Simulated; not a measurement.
# Single-point calculation, with input and output: SrGaSiH

System: SrGaSiH (P3m1, 4 atoms in the cell).
Method: DFT, PBEsol, all-electron LAPW, scalar-relativistic; levels at fixed fractional wave vectors of a strained or displaced cell, no spin polarisation.

The structure derives from an entry of the Crystallography Open Database. It belongs to a series of runs on one base structure; here: under 4 GPa. Figures and captions count atoms from 1; the log counts them from 0 in places.

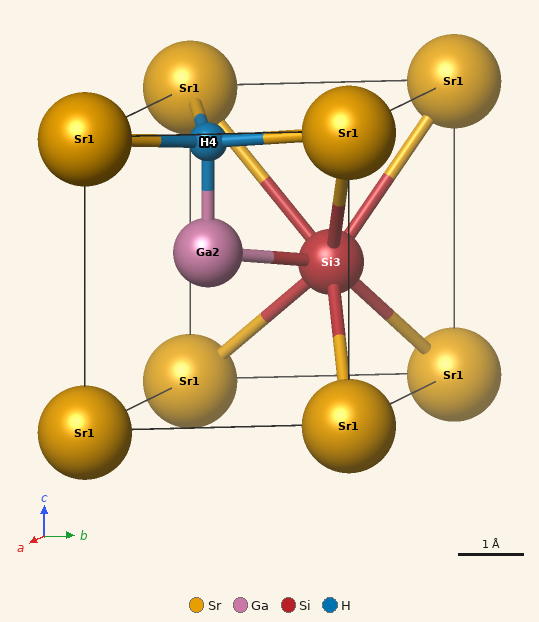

*The structure (ball-and-stick view of the cell of the calculation, seen slightly off an axis; atoms are numbered from 1 in the order of the input). An atom can appear more than once, as a periodic image.*

### Input
```yaml
crystal:
  lattice:
    - [4.09836732022, 0.0, 0.0]
    - [-2.04918366011, 3.54929021335, 0.0]
    - [0.0, 0.0, 4.62769123793]
  atoms:
    - { symbol: Sr, position: [0.0, 0.0, -0.006833327147] }
    - { symbol: Ga, position: [0.666666666667, 0.333333333333, 0.541341970001] }
    - { symbol: Si, position: [0.333333333333, 0.666666666667, 0.443488793433] }
    - { symbol: H, position: [0.666666666667, 0.333333333333, 0.918902563715] }
kpoints:
  mp_grid: { grid: [10, 10, 8] }
scf:
  occupations: { method: fixed }
  convergence: { dr2_threshold: 1.0e-10 }
hamiltonian:
  xc: pbesol
  pseudopotentials: { kind: all_electron, lapw: { basis_error: 0.0005 } }
output:
  forces: true
  stress: true
  eigenstates:
    kpoints:
      - [0.0, 0.0, 0.0]
      - [0.5, -0.5, 0.0]
      - [0.0, 0.5, 0.0]
      - [0.5, 0.0, 0.0]
      - [-0.666666667, 0.333333333, 0.0]
      - [0.0, 0.0, 0.5]
      - [-0.5, 0.0, -0.5]
      - [-0.5, 0.5, 0.5]
      - [0.0, -0.5, 0.5]
  eigenvalues: true
```

Command:
```bash
dft run input.yaml --threads 1 --pin off --max-ram 3072MiB --backend cpu --events-out ev --progress --plain --runs-dir out
```

### Log
```
LAPW: plane waves up to 10.155 Å⁻¹, error target 5.0e-4 eV per atom; small_component_spin mean_spin; H in spheres of 0.584 Å, 1 of its electrons in bands, Dirac shells []; Si in spheres of 1.163 Å, 12 of its electrons in bands, Dirac shells []; Ga in spheres of 1.163 Å, 21 of its electrons in bands, Dirac shells []; Sr in spheres of 1.163 Å, 28 of its electrons in bands, Dirac shells [] (how accurate: hamiltonian.pseudopotentials.lapw.basis_error, Limitations)
Engine: dft, x86_64-unknown-linux-gnu
Pseudopotentials: kind: all_electron
Pseudopotential: Sr, LAPW, valence charge 28, lapw/all_electron/scalar/gaussian/Sr, Koelling and Harmon's equation, gaussian nucleus
Pseudopotential: Ga, LAPW, valence charge 21, lapw/all_electron/scalar/gaussian/Ga, Koelling and Harmon's equation, gaussian nucleus
Pseudopotential: Si, LAPW, valence charge 12, lapw/all_electron/scalar/gaussian/Si, Koelling and Harmon's equation, gaussian nucleus
Pseudopotential: H, LAPW, valence charge 1, lapw/all_electron/scalar/gaussian/H, Koelling and Harmon's equation, gaussian nucleus
Functional definition: PBEsol
  exchange = pbesol_x
  correlation = pbesol_c
davidson cushion auto → on  (no smearing: the cushion is to keep the highest requested band from converging to the state above it; pin scf.eigensolver.cushion to override)
Crystal: 4 atoms, lattice volume = 67.316 Å³
Basis set: ecut = 392.9260795643415 eV, 1179 PW (Γ), exchange–correlation at level 2
Bands: 38, of which v1, the nominal top of the filled ones, is band 31 counted from 1 (30 counted from 0)
Symmetry: 6 space group operations
Space group: P3m1 (ITA 156), of the structure as read, at distance tolerance 4.1e-5 Å
k-points: 94 of 800 (time reversal used)
Non-local potential: Sr, projectors of the file, none
Non-local potential: Ga, projectors of the file, none
Non-local potential: Si, projectors of the file, none
Non-local potential: H, projectors of the file, none
Initial density: superposition of atomic densities (chi_scale 0.1, normalization cell, long waves kept (reshape's long-wave potential 0.00 eV rms))
Initial wavefunctions: plane waves of lowest kinetic energy (no species holds an atomic orbital)
Functional: x = pbesol(κ = 0.804, μ = 0.12345679012345678), c = pbesol(β = 0.046)
iter 1 solved again at ethr=1.78e-3 eV; its pass at ethr=1.00e-1 eV (dr2=1.10e0 eV) is discarded
SCF iter   1: F=—  HF=-147223.066516 eV  |F-HF|=—  |Δ(HF+E_count)|=         —  Δρ=3.79e-2  dr2=1.10e0  ethr=1.78e-3  ⟨swp⟩=2.0  Hψ=23151  notcnv=0
preconditioner: auto → Resta (q_TF=auto, 2.691 Å⁻¹)  ε∞=3.3  [insulator: Δε(μ)=0.756 eV  Ē_g=15.169 eV  n_scr=20 (ndim 8)  ℏωp=23.1 eV  f_vac=0.000  ε∞_Penn≈3.3]
SCF iter   2: F=—  HF=-147222.676469 eV  |F-HF|=—  |Δ(HF+E_count)|=   3.90e-1  Δρ=1.88e-2  dr2=2.92e-1  ethr=1.78e-3  ⟨swp⟩=3.0  Hψ=10506  notcnv=0
SCF iter   3: F=—  HF=-147222.601775 eV  |F-HF|=—  |Δ(HF+E_count)|=   7.47e-2  Δρ=7.50e-3  dr2=4.79e-2  ethr=4.71e-4  ⟨swp⟩=3.0  Hψ=10728  notcnv=0
SCF iter   4: F=—  HF=-147222.563429 eV  |F-HF|=—  |Δ(HF+E_count)|=         —  Δρ=2.60e-3  dr2=5.71e-3  ethr=7.73e-5  ⟨swp⟩=3.0  Hψ=10789  notcnv=0
the basis was enlarged: its passes take 249.2 KiB over the memory plan, 1 of 1 planned eigensolver slots
iter 5 solved again at ethr=2.49e-7 eV; its pass at ethr=9.21e-6 eV (dr2=1.54e-4 eV) is discarded
SCF iter   5: F=—  HF=-147222.563515 eV  |F-HF|=—  |Δ(HF+E_count)|=   8.60e-5  Δρ=4.29e-4  dr2=1.54e-4  ethr=2.49e-7  ⟨swp⟩=2.0  Hψ=18951  notcnv=0
SCF iter   6: F=—  HF=-147222.563483 eV  |F-HF|=—  |Δ(HF+E_count)|=   3.22e-5  Δρ=1.77e-4  dr2=2.35e-5  ethr=2.49e-7  ⟨swp⟩=3.0  Hψ=10946  notcnv=0
SCF iter   7: F=—  HF=-147222.563489 eV  |F-HF|=—  |Δ(HF+E_count)|=   6.16e-6  Δρ=5.27e-5  dr2=1.73e-6  ethr=3.79e-8  ⟨swp⟩=3.0  Hψ=11412  notcnv=0
SCF iter   8: F=—  HF=-147222.563489 eV  |F-HF|=—  |Δ(HF+E_count)|=   1.69e-8  Δρ=1.14e-5  dr2=1.13e-7  ethr=2.79e-9  ⟨swp⟩=3.0  Hψ=11186  notcnv=0
SCF iter   9: F=—  HF=-147222.563489 eV  |F-HF|=—  |Δ(HF+E_count)|=  2.04e-10  Δρ=3.42e-6  dr2=9.68e-9  ethr=1.83e-10  ⟨swp⟩=3.0  Hψ=11060  notcnv=0
SCF iter  10: F=—  HF=-147222.563489 eV  |F-HF|=—  |Δ(HF+E_count)|=   4.63e-9  Δρ=7.38e-7  dr2=4.51e-10  ethr=1.56e-11  ⟨swp⟩=3.0  Hψ=11409  notcnv=0
SCF iter  11: F=-147222.563489 eV  HF=-147222.563489 eV  |F-HF|=8.73e-11  |Δ(HF+E_count)|=  4.07e-10  Δρ=2.20e-7  dr2=3.47e-11  ethr=7.79e-12 (applied; sched 1.00e-12)  ⟨swp⟩=2.0  Hψ=10358  notcnv=0
SCF 1 converged in 11 iterations: F = -147222.563489 eV  dr2 = 3.47e-11
```

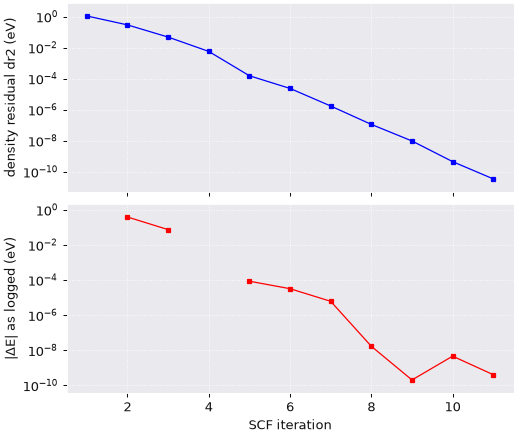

*Convergence of the self-consistent field: density residual dr2 and size of the energy change against the SCF iteration.*

The residual falls at every step.

```
NSCF: frozen V_eff on 9 k-points
SCF converged after 11 iterations
Free energy (F): -147222.563489 eV
Harris-Foulkes:  -147222.563489 eV  (|F-HF|=8.73e-11)
Internal energy: -147222.563489 eV  (E = F + TS)
E sigma→0 (E₀):  -147222.563489 eV
Fermi energy:    10.959525 eV
--- Per-component energies (eV) ---
  E_band       = -4719.171313
  E_kinetic    = 150838.400186
  E_xc         = -5395.324184
  E_electrostatic = -292665.639492  (all electrons and nuclei)
  E_smearing   = -0.000000  (= −TS)
  E_closure    = 0.000000  (closes the sum)
  E_atoms      = -147206.460104  (free atoms, spherical and without spin; not in F)
  Σ components = -147222.563489   (vs F -147222.563489, Δ=0.00e0)
  Basis errors (estimates in eV, not in F): energy 1.6e-4 per atom: plane waves 1.4e-4 (8.9e-5 summed), levels above the bands 0.0e0, relativity 4.0e-8, radial functions 2.1e-5, core shells 1.3e-10; eigenvalues (radial functions only) 3.6e-6; not estimated: angular momenta, meshes, grids; target (lapw.basis_error) 5.0e-4; muffin-tin radii H 0.584 Å, Si 1.163 Å, Ga 1.163 Å, Sr 1.163 Å
--- Forces (eV/Å), atoms counted from 1 ---
  atom   1  Sr     0.00000000     0.00000000     0.00124768
  atom   2  Ga     0.00000000     0.00000000     0.00172371
  atom   3  Si     0.00000000     0.00000000    -0.00131180
  atom   4  H     -0.00000000    -0.00000000    -0.00166000
  max |Σ_I F_I| component: 4.06e-7 eV/Å
--- Stress (GPa, compression-positive) ---
        3.974418       0.000000       0.000000
        0.000000       3.974418       0.000000
        0.000000       0.000000       3.969186
  P = ⅓ Tr σ = 3.9727 GPa (39.727 kbar)
--- Band table (eV; the first three rows and the last of 94) ---
  k-point 0: bands = ["-316.0791", "-238.6883", "-238.6759", "-238.6759", "-132.6624", "-122.4082", "-110.8842", "-110.8802", "-110.8802", "-110.8712", "-110.8712", "-83.5736", "-83.5557", "-83.5557", "-78.6936", "-78.6936", "-78.6483", "-23.9565", "-6.1892", "-5.9476", "-5.9476", "-4.2395", "-4.1781", "-4.1781", "-4.1252", "-4.1252", "0.1395", "6.4642", "9.1645", "9.7804", "9.7804", "11.6221", "13.8895", "13.8895", "15.4351", "15.4351", "15.4628", "15.6053"]
  k-point 1: bands = ["-316.0791", "-238.6883", "-238.6759", "-238.6759", "-132.6624", "-122.4082", "-110.8842", "-110.8802", "-110.8802", "-110.8712", "-110.8712", "-83.5736", "-83.5557", "-83.5557", "-78.6936", "-78.6936", "-78.6483", "-23.9561", "-6.2133", "-5.9465", "-5.9465", "-4.2373", "-4.1792", "-4.1792", "-4.1243", "-4.1243", "0.2498", "6.0742", "9.4843", "9.8493", "9.8493", "11.7650", "13.4502", "13.4502", "15.1694", "15.1694", "15.3840", "16.1198"]
  k-point 2: bands = ["-316.0791", "-238.6883", "-238.6759", "-238.6759", "-132.6624", "-122.4082", "-110.8842", "-110.8802", "-110.8802", "-110.8712", "-110.8712", "-83.5736", "-83.5557", "-83.5557", "-78.6936", "-78.6936", "-78.6483", "-23.9551", "-6.2700", "-5.9440", "-5.9440", "-4.2319", "-4.1818", "-4.1818", "-4.1223", "-4.1223", "0.5425", "5.3007", "10.0372", "10.0372", "10.0902", "12.1124", "12.8388", "12.8388", "14.3924", "14.3924", "14.7376", "17.2039"]
  k-point 93: bands = ["-316.0791", "-238.6883", "-238.6759", "-238.6759", "-132.6624", "-122.4082", "-110.8842", "-110.8802", "-110.8802", "-110.8712", "-110.8712", "-83.5736", "-83.5557", "-83.5557", "-78.6937", "-78.6936", "-78.6483", "-23.9296", "-6.2299", "-6.2112", "-6.1415", "-4.1966", "-4.1872", "-4.1575", "-4.1270", "-4.1095", "2.9559", "3.7242", "6.3971", "7.4277", "9.3299", "13.5066", "14.8870", "15.6826", "15.9770", "16.6379", "16.6824", "17.1946"]
```

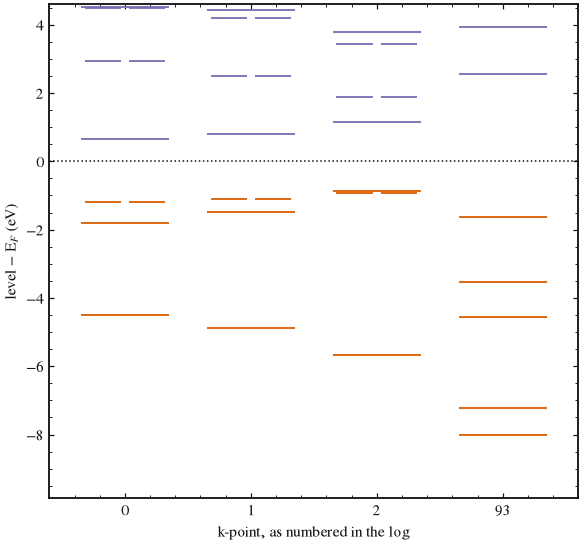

*Kohn–Sham levels near the Fermi level (dotted) at the few k-points that the log prints; levels within 0.02 eV of each other stand side by side.*

Among these points the highest filled and lowest empty levels are 1.53 eV apart; the gap on the full mesh, 0.16 eV, has an edge at a point that isn't printed.

### Results in brief

- outcome: converged
- space group (tolerance 0.01 Å): P3m1 (156)
- electrons in bands (core shells apart): 62
- free energy: −147222.5635 eV
- Fermi energy: 10.960 eV
- gap on the k-point mesh: 0.16 eV
- pressure: 3.97 GPa
- largest force (length of the vector): 0.002 eV/Å
- hardware: 1 thread of Intel Xeon (Sapphire Rapids), 64 GiB of memory available, shared host
- wall time: 1.9 min
- peak memory: 0.86 GiB
